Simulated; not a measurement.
# Geometry relaxation of Rh$_{12}$N (part 1 of 2)

System: Rh$_{12}$N (slab, 13 atoms in the cell).
Method: DFT PBE, scalar-relativistic, plane waves, PAW, PAW set soft_1, no spin polarisation.

The structure derives from an entry of the Crystallography Open Database. The input holds or restrains some coordinates. Forces given for the steps count only the free coordinates. Figures and captions count atoms from 1; the log counts them from 0 in places.

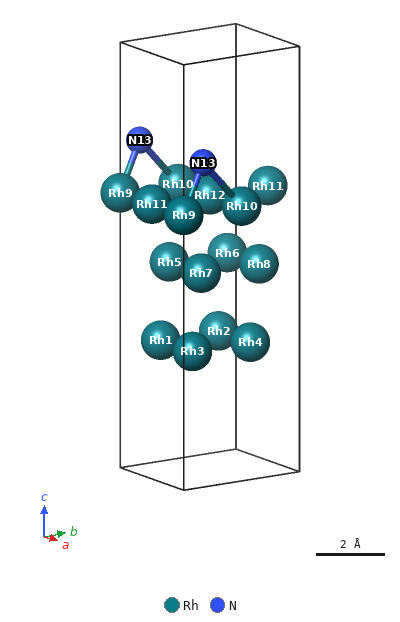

The starting structure (ball-and-stick view of the cell of the calculation, with the vacuum cut short, seen slightly off an axis; atoms are numbered from 1 in the order of the input). An atom can appear more than once, as a periodic image.

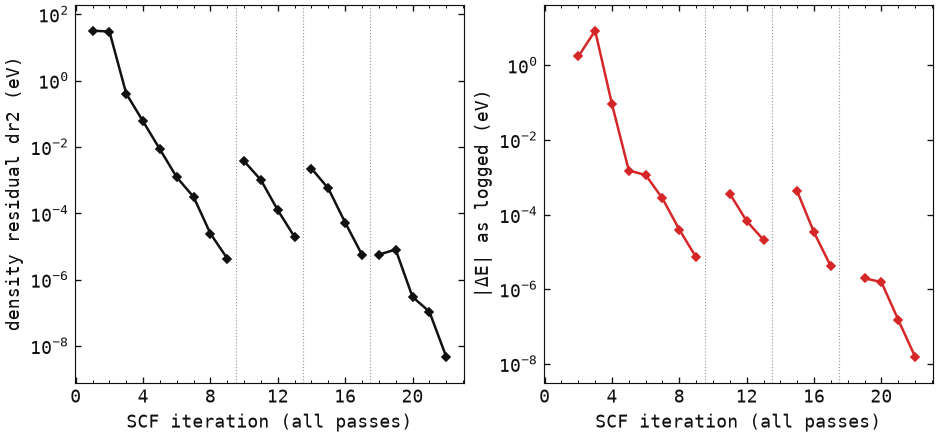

Convergence of the self-consistent field: density residual dr2 and size of the energy change against the SCF iteration. The dotted lines part the SCF passes of the relaxation: geometry steps, rejected trials and re-solves on a re-selected basis. The passes take 9, 4, 4 and 5 iterations.

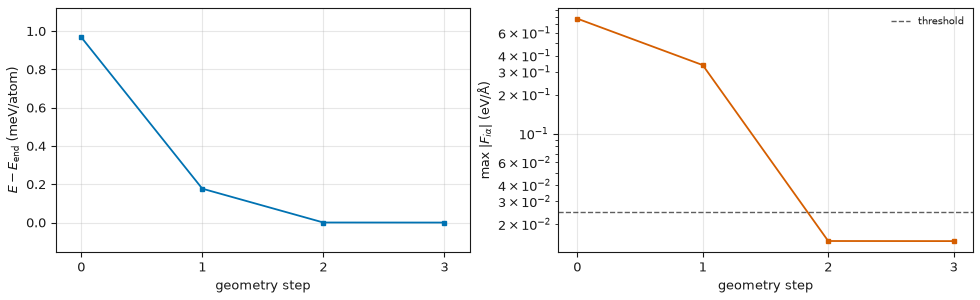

Progress of the restrained relaxation, step by step (the first geometry is step 0 here and step 1 in the log).

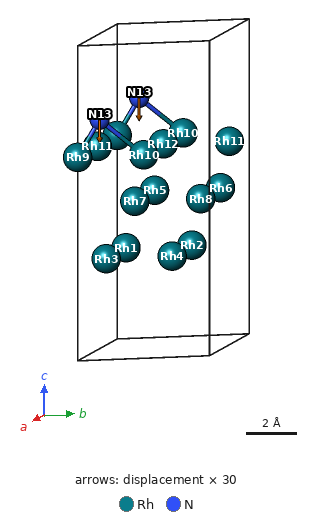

The starting structure with the displacements as orange arrows, magnified 30 times (ball-and-stick view of the cell of the calculation, with the vacuum cut short, seen slightly off an axis). Over 3 geometry steps the energy falls by 1.0 meV per atom. The largest force component goes from 0.77 to 0.015 eV/Å. The largest move is that of N13, 0.032 Å. Rh stays in place. The cell stays as it was. Among the contacts that change: Rh9–N13 1.741 → 1.714 Å, Rh10–N13 2.340 → 2.320 Å. (Atoms are counted from 1 in the order of the input.)

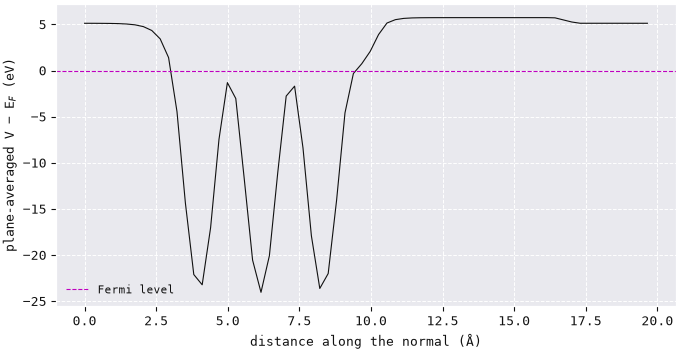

Plane average of the electrostatic potential energy of an electron across the cell, from the Fermi level. The vacuum level lies 5.74 eV above the Fermi level on the upper side and 5.13 eV on the lower.

These pictures come from the run below.

### Input
```yaml
crystal:
  lattice:
    - [5.4165863246, 0.0, 0.0]
    - [-2.7082931623, 4.6909013589, 0.0]
    - [0.0, 0.0, 19.7966118519]
  atoms:
    - { symbol: Rh, position: [0.3333333333, 0.1666666667, 0.2020547773] }
    - { symbol: Rh, position: [0.3333333333, 0.6666666667, 0.2020547773] }
    - { symbol: Rh, position: [0.8333333333, 0.1666666667, 0.2020547773] }
    - { symbol: Rh, position: [0.8333333333, 0.6666666667, 0.2020547773] }
    - { symbol: Rh, position: [0.1666666667, 0.3333333333, 0.3106031923] }
    - { symbol: Rh, position: [0.1666666667, 0.8333333333, 0.3106031923] }
    - { symbol: Rh, position: [0.6666666667, 0.3333333333, 0.3106031923] }
    - { symbol: Rh, position: [0.6666666667, 0.8333333333, 0.3106031923] }
    - { symbol: Rh, position: [0.0, 0.0, 0.4190925151] }
    - { symbol: Rh, position: [0.0, 0.5, 0.4190925151] }
    - { symbol: Rh, position: [0.5, 0.0, 0.4190925151] }
    - { symbol: Rh, position: [0.5, 0.5, 0.4190925151] }
    - { symbol: "N", position: [0.0, 0.1666666667, 0.4943192305] }
basis:
  ecutwfc: 420
kpoints:
  mp_grid: { grid: [6, 6, 1] }
hamiltonian:
  xc: pbe
  pseudopotentials: { kind: paw, paw: { folder: soft_1 } }
scf:
  occupations: { method: gaussian, width: 0.1 }
output:
  forces: true
  eigenvalues: true
relax:
  adjacent_minimum: "off"
  f_tol: 0.025
  max_steps: 16
  constraints:
    - { sites: [0, 1, 2, 3, 4, 5, 6, 7, 8, 9, 10, 11] }
    - { sites: [12], fix: xy }
efield:
  axis: 3
  dipole_correction: true
  ramp_width: 0.04
```

Run as:
```bash
dft run input.yaml --threads 4 --pin off --max-ram 12288MiB --backend cpu --events-out ev --progress --plain --runs-dir out
```

### The program's output
```
Engine: dft, x86_64-unknown-linux-gnu
Pseudopotentials: kind: paw
Pseudopotential: Rh, paw, valence charge 17, recommended cutoff 420 eV (normal), [file]
Pseudopotential: N, paw, valence charge 5, recommended cutoff 420 eV (normal), [file]
Functional definition: PBE
  parameter kappa = 0.804
  parameter beta = 0.06672455060314922
  exchange = pbe_x(kappa = kappa, mu = beta*pi^2/3)
  correlation = pbe_c(beta = beta)
Crystal: 13 atoms, lattice volume = 503.006 Å³
Basis set: ecut = 420 eV, 9733 PW (Γ), exchange–correlation on 80×80×270 points (8 copies of the dense FFT grid, shifted against one another)
Bands: 126, of which v1, the nominal top of the filled ones, is band 105 counted from 1 (104 counted from 0)
Symmetry: 1 space group operations
Space group: P1 (ITA 1), of the structure as read, at distance tolerance 8.0e-5 Å
k-points: 20 of 36 (time reversal used)
Non-local potential: Rh, projectors of the file, l = 0: 3, l = 1: 2, l = 2: 2, l = 3: 1
Non-local potential: N, projectors of the file, l = 0: 2, l = 1: 2, l = 2: 1
PAW form: soft (Blöchl's): semilocal exchange-correlation on the pseudo side does not see the compensation charge
PAW one-centre angular grid: Rh, 590 points (default); XC on 64 Gauss nodes
PAW one-centre angular grid: N, 110 points (default); XC on 64 Gauss nodes
Initial density: superposition of atomic densities (neutral atoms: chi_scale 0, normalization atom)
Initial wavefunctions: pseudopotential atomic-orbital guess
Functional: x = pbe(κ = 0.804, μ = 0.2195149727645171), c = pbe(β = 0.06672455060314922)
SCF iter   1: F=—  HF=-77218.292281 eV  |F-HF|=—  |Δ(HF+E_count)|=         —  Δρ=7.33e-2  dr2=3.19e1  ethr=3.10e-3  p=0.000 e·Å  D=5.02e-6 V/Å  ΔV_dip=-0.00 eV  dr2_dipole=1.01e0  V_vac-E_F(+/−)=5.75/5.75 eV  ⟨swp⟩=8.2  Hψ=10852  notcnv=0  defer=20
efield: sawtooth ramp at fractional position 0.8282 (placed from the atoms, in the widest stretch of the axis that holds none; the zero of the levels goes with the place), width 0.0400; the density the first Hamiltonian is built on has a dipole p = 0.000 e·Å; the dipole correction subtracts the counter field D = 5.02e-6 V/Å, which shifts the + side's vacuum level by -0.00 eV against the − side's; the planar-averaged density in the ramp window peaks in size at 1.4e-5 e/Å³
preconditioner: auto → LDOS  [metal: Δε(μ)=0.020 eV  Ē_g=5.684 eV  σ=0.100 eV  W_gap=0.11  n_scr=110 (ndim 8)  ℏωp=17.6 eV  f_vac=0.582  D(μ)=17.63/eV (n_scr^D=134)  β→1.0]
SCF iter   2: F=—  HF=-77220.011450 eV  |F-HF|=—  |Δ(HF+E_count)|=    1.72e0  Δρ=7.49e-2  dr2=3.01e1  ethr=3.10e-3  p=-0.086 e·Å  D=-3.09e-2 V/Å  ΔV_dip=0.61 eV  dr2_dipole=1.55e-1  V_vac-E_F(+/−)=5.79/5.18 eV  ⟨swp⟩=3.9  Hψ=6670  notcnv=0  defer=179
SCF iter   3: F=—  HF=-77211.547137 eV  |F-HF|=—  |Δ(HF+E_count)|=    8.46e0  Δρ=1.02e-2  dr2=4.02e-1  ethr=3.10e-3  p=-0.061 e·Å  D=-2.20e-2 V/Å  ΔV_dip=0.44 eV  dr2_dipole=1.21e-2  V_vac-E_F(+/−)=5.78/5.34 eV  ⟨swp⟩=2.5  Hψ=5275  notcnv=0  defer=169
SCF iter   4: F=—  HF=-77211.456329 eV  |F-HF|=—  |Δ(HF+E_count)|=   9.08e-2  Δρ=2.50e-3  dr2=5.87e-2  ethr=1.92e-4  p=-0.090 e·Å  D=-3.24e-2 V/Å  ΔV_dip=0.64 eV  dr2_dipole=6.69e-3  V_vac-E_F(+/−)=5.84/5.20 eV  ⟨swp⟩=2.3  Hψ=5198  notcnv=0  defer=175
SCF iter   5: F=—  HF=-77211.457841 eV  |F-HF|=—  |Δ(HF+E_count)|=   1.51e-3  Δρ=7.40e-4  dr2=8.44e-3  ethr=2.81e-5  p=-0.092 e·Å  D=-3.30e-2 V/Å  ΔV_dip=0.65 eV  dr2_dipole=3.64e-4  V_vac-E_F(+/−)=5.83/5.18 eV  ⟨swp⟩=2.0  Hψ=3476  notcnv=0  defer=175
SCF iter   6: F=—  HF=-77211.458994 eV  |F-HF|=—  |Δ(HF+E_count)|=   1.15e-3  Δρ=3.18e-4  dr2=1.21e-3  ethr=4.04e-6  p=-0.093 e·Å  D=-3.34e-2 V/Å  ΔV_dip=0.66 eV  dr2_dipole=6.29e-5  V_vac-E_F(+/−)=5.81/5.15 eV  ⟨swp⟩=2.0  Hψ=3523  notcnv=0  defer=175
SCF iter   7: F=—  HF=-77211.459263 eV  |F-HF|=—  |Δ(HF+E_count)|=   2.69e-4  Δρ=1.72e-4  dr2=3.10e-4  ethr=5.80e-7  p=-0.094 e·Å  D=-3.38e-2 V/Å  ΔV_dip=0.67 eV  dr2_dipole=1.95e-7  V_vac-E_F(+/−)=5.81/5.14 eV  ⟨swp⟩=2.0  Hψ=3439  notcnv=0  defer=175
SCF iter   8: F=—  HF=-77211.459224 eV  |F-HF|=—  |Δ(HF+E_count)|=   3.94e-5  Δρ=4.65e-5  dr2=2.42e-5  ethr=1.48e-7  p=-0.095 e·Å  D=-3.41e-2 V/Å  ΔV_dip=0.68 eV  dr2_dipole=1.11e-6  V_vac-E_F(+/−)=5.80/5.13 eV  ⟨swp⟩=2.5  Hψ=3879  notcnv=0  defer=175
SCF iter   9: F=-77211.459231 eV  HF=-77211.459231 eV  |F-HF|=3.35e-7  |Δ(HF+E_count)|=   7.10e-6  Δρ=2.11e-5  dr2=4.31e-6  ethr=7.48e-9  p=-0.095 e·Å  D=-3.42e-2 V/Å  ΔV_dip=0.68 eV  dr2_dipole=2.93e-7  V_vac-E_F(+/−)=5.80/5.13 eV  ⟨swp⟩=14.8  Hψ=11539  notcnv=0
SCF 1 converged in 9 iterations: F = -77211.459231 eV  dr2 = 4.31e-6
  greatest PAW one-centre occupation: 1.000 electrons in one spin orbital (limit 2), on the Rh atom at site 8 (counted from 0), in its partial waves of l = 0
relax step   1: F+E_penalty+E_count = -77211.45923141 eV  Δ(F+E_penalty+E_count) = +0.000e0 eV  max|allowed force component| = 7.738e-1 eV/Å  Δτ_max = 0.0000 Å  (9 SCF iters, dr2 threshold 1.56e-5 eV, accepted)
Initial density: handed on by an earlier stage of this run
Initial wavefunctions: those handed on with the density
iter 1 solved again at ethr=1.82e-6 eV; its pass at ethr=3.10e-3 eV (dr2=3.80e-3 eV) is discarded
SCF iter   1: F=—  HF=-77211.469984 eV  |F-HF|=—  |Δ(HF+E_count)|=         —  Δρ=8.69e-4  dr2=3.71e-3  ethr=1.82e-6  p=-0.095 e·Å  D=-3.42e-2 V/Å  ΔV_dip=0.68 eV  dr2_dipole=3.87e-4  V_vac-E_F(+/−)=5.80/5.13 eV  ⟨swp⟩=2.1  Hψ=6684  notcnv=0  defer=135
efield: sawtooth ramp at fractional position 0.8282 (handed on by an earlier solve), width 0.0400; the density the first Hamiltonian is built on has a dipole p = -0.095 e·Å; the dipole correction subtracts the counter field D = -3.42e-2 V/Å, which shifts the + side's vacuum level by +0.68 eV against the − side's; the planar-averaged density in the ramp window peaks in size at 1.4e-5 e/Å³
preconditioner: auto → LDOS  [metal: Δε(μ)=0.019 eV  Ē_g=5.489 eV  σ=0.100 eV  W_gap=0.11  n_scr=110 (ndim 8)  ℏωp=17.6 eV  f_vac=0.589  D(μ)=20.63/eV (n_scr^D=178)  β→1.0]
SCF iter   2: F=—  HF=-77211.469625 eV  |F-HF|=—  |Δ(HF+E_count)|=   3.59e-4  Δρ=4.18e-4  dr2=9.99e-4  ethr=1.78e-6  p=-0.090 e·Å  D=-3.23e-2 V/Å  ΔV_dip=0.64 eV  dr2_dipole=1.52e-6  V_vac-E_F(+/−)=5.77/5.13 eV  ⟨swp⟩=2.8  Hψ=4238  notcnv=0  defer=135
SCF iter   3: F=—  HF=-77211.469558 eV  |F-HF|=—  |Δ(HF+E_count)|=   6.68e-5  Δρ=1.31e-4  dr2=1.23e-4  ethr=4.78e-7  p=-0.090 e·Å  D=-3.25e-2 V/Å  ΔV_dip=0.64 eV  dr2_dipole=9.78e-7  V_vac-E_F(+/−)=5.77/5.13 eV  ⟨swp⟩=2.9  Hψ=4324  notcnv=0  defer=135
SCF iter   4: F=-77211.469522 eV  HF=-77211.469537 eV  |F-HF|=1.47e-5  |Δ(HF+E_count)|=   2.09e-5  Δρ=3.51e-5  dr2=1.92e-5  ethr=1.79e-8  p=-0.090 e·Å  D=-3.24e-2 V/Å  ΔV_dip=0.64 eV  dr2_dipole=6.08e-7  V_vac-E_F(+/−)=5.77/5.13 eV  ⟨swp⟩=10.5  Hψ=13517  notcnv=0
SCF 2 converged in 4 iterations: F = -77211.469522 eV  dr2 = 1.92e-5
relax step   2: F+E_penalty+E_count = -77211.46952233 eV  Δ(F+E_penalty+E_count) = -1.029e-2 eV  max|allowed force component| = 3.387e-1 eV/Å  Δτ_max = 0.0184 Å  (4 SCF iters, dr2 threshold 3.74e-5 eV, accepted)
SCF iter   1: F=—  HF=-77211.471439 eV  |F-HF|=—  |Δ(HF+E_count)|=         —  Δρ=6.77e-4  dr2=2.23e-3  ethr=1.02e-5  p=-0.090 e·Å  D=-3.24e-2 V/Å  ΔV_dip=0.64 eV  dr2_dipole=2.35e-4  V_vac-E_F(+/−)=5.77/5.13 eV  ⟨swp⟩=2.7  Hψ=5093  notcnv=0  defer=97
efield: sawtooth ramp at fractional position 0.8282 (handed on by an earlier solve), width 0.0400; the density the first Hamiltonian is built on has a dipole p = -0.090 e·Å; the dipole correction subtracts the counter field D = -3.24e-2 V/Å, which shifts the + side's vacuum level by +0.64 eV against the − side's; the planar-averaged density in the ramp window peaks in size at 1.4e-5 e/Å³
preconditioner: auto → LDOS  [metal: Δε(μ)=0.019 eV  Ē_g=5.497 eV  σ=0.100 eV  W_gap=0.11  n_scr=110 (ndim 8)  ℏωp=17.6 eV  f_vac=0.590  D(μ)=20.68/eV (n_scr^D=178)  β→1.0]
SCF iter   2: F=—  HF=-77211.471860 eV  |F-HF|=—  |Δ(HF+E_count)|=   4.21e-4  Δρ=3.30e-4  dr2=5.59e-4  ethr=1.07e-6  p=-0.086 e·Å  D=-3.08e-2 V/Å  ΔV_dip=0.61 eV  dr2_dipole=6.04e-7  V_vac-E_F(+/−)=5.74/5.13 eV  ⟨swp⟩=3.0  Hψ=4881  notcnv=0  defer=113
SCF iter   3: F=—  HF=-77211.471827 eV  |F-HF|=—  |Δ(HF+E_count)|=   3.31e-5  Δρ=8.65e-5  dr2=5.23e-5  ethr=2.67e-7  p=-0.086 e·Å  D=-3.10e-2 V/Å  ΔV_dip=0.61 eV  dr2_dipole=2.63e-6  V_vac-E_F(+/−)=5.74/5.13 eV  ⟨swp⟩=2.2  Hψ=4200  notcnv=0  defer=113
SCF iter   4: F=-77211.471820 eV  HF=-77211.471823 eV  |F-HF|=2.79e-6  |Δ(HF+E_count)|=   4.07e-6  Δρ=2.20e-5  dr2=5.62e-6  ethr=3.43e-9  p=-0.086 e·Å  D=-3.09e-2 V/Å  ΔV_dip=0.61 eV  dr2_dipole=5.60e-9  V_vac-E_F(+/−)=5.74/5.13 eV  ⟨swp⟩=10.8  Hψ=13183  notcnv=0
SCF 3 converged in 4 iterations: F = -77211.471820 eV  dr2 = 5.62e-6
relax step   3: F+E_penalty+E_count = -77211.47182021 eV  Δ(F+E_penalty+E_count) = -2.298e-3 eV  max|allowed force component| = 1.483e-2 eV/Å  Δτ_max = 0.0140 Å  (4 SCF iters, dr2 threshold 7.17e-6 eV, accepted)
iter 1 solved again at ethr=2.70e-9 eV; its pass at ethr=3.10e-3 eV (dr2=5.65e-6 eV) is discarded
SCF iter   1: F=—  HF=-77211.471824 eV  |F-HF|=—  |Δ(HF+E_count)|=         —  Δρ=2.21e-5  dr2=5.66e-6  ethr=2.70e-9  p=-0.086 e·Å  D=-3.09e-2 V/Å  ΔV_dip=0.61 eV  dr2_dipole=9.69e-9  V_vac-E_F(+/−)=5.74/5.13 eV  ⟨swp⟩=1.0  Hψ=5960  notcnv=0
efield: sawtooth ramp at fractional position 0.8282 (handed on by an earlier solve), width 0.0400; the density the first Hamiltonian is built on has a dipole p = -0.086 e·Å; the dipole correction subtracts the counter field D = -3.09e-2 V/Å, which shifts the + side's vacuum level by +0.61 eV against the − side's; the planar-averaged density in the ramp window peaks in size at 1.4e-5 e/Å³
preconditioner: auto → LDOS  [metal: Δε(μ)=0.020 eV  Ē_g=5.496 eV  σ=0.100 eV  W_gap=0.11  n_scr=110 (ndim 8)  ℏωp=17.6 eV  f_vac=0.590  D(μ)=20.66/eV (n_scr^D=178)  β→1.0]
SCF iter   2: F=—  HF=-77211.471826 eV  |F-HF|=—  |Δ(HF+E_count)|=   1.95e-6  Δρ=2.83e-5  dr2=8.02e-6  ethr=2.70e-9  p=-0.086 e·Å  D=-3.09e-2 V/Å  ΔV_dip=0.61 eV  dr2_dipole=1.97e-7  V_vac-E_F(+/−)=5.74/5.13 eV  ⟨swp⟩=2.5  Hψ=4288  notcnv=0
SCF iter   3: F=—  HF=-77211.471824 eV  |F-HF|=—  |Δ(HF+E_count)|=   1.55e-6  Δρ=4.96e-6  dr2=3.00e-7  ethr=2.70e-9  p=-0.086 e·Å  D=-3.08e-2 V/Å  ΔV_dip=0.61 eV  dr2_dipole=2.57e-11  V_vac-E_F(+/−)=5.74/5.13 eV  ⟨swp⟩=2.0  Hψ=4209  notcnv=0
SCF iter   4: F=—  HF=-77211.471824 eV  |F-HF|=—  |Δ(HF+E_count)|=   1.51e-7  Δρ=3.49e-6  dr2=1.08e-7  ethr=4.78e-11  p=-0.086 e·Å  D=-3.08e-2 V/Å  ΔV_dip=0.61 eV  dr2_dipole=7.77e-13  V_vac-E_F(+/−)=5.74/5.13 eV  ⟨swp⟩=10.9  Hψ=10515  notcnv=0
SCF iter   5: F=-77211.471824 eV  HF=-77211.471824 eV  |F-HF|=1.50e-8  |Δ(HF+E_count)|=   1.55e-8  Δρ=7.29e-7  dr2=4.73e-9  ethr=4.78e-11  p=-0.086 e·Å  D=-3.08e-2 V/Å  ΔV_dip=0.61 eV  dr2_dipole=2.54e-12  V_vac-E_F(+/−)=5.74/5.13 eV  ⟨swp⟩=6.0  Hψ=8259  notcnv=0
SCF 4 converged in 5 iterations: F = -77211.471824 eV  dr2 = 4.73e-9
```

Timing: the PBE relaxation behind this (13 atoms in its input) took 53 s (wall time) on 4 threads of Intel Xeon 6975P-C (Granite Rapids), with a peak memory of 2 GiB. The host was shared, and the program was a development build.
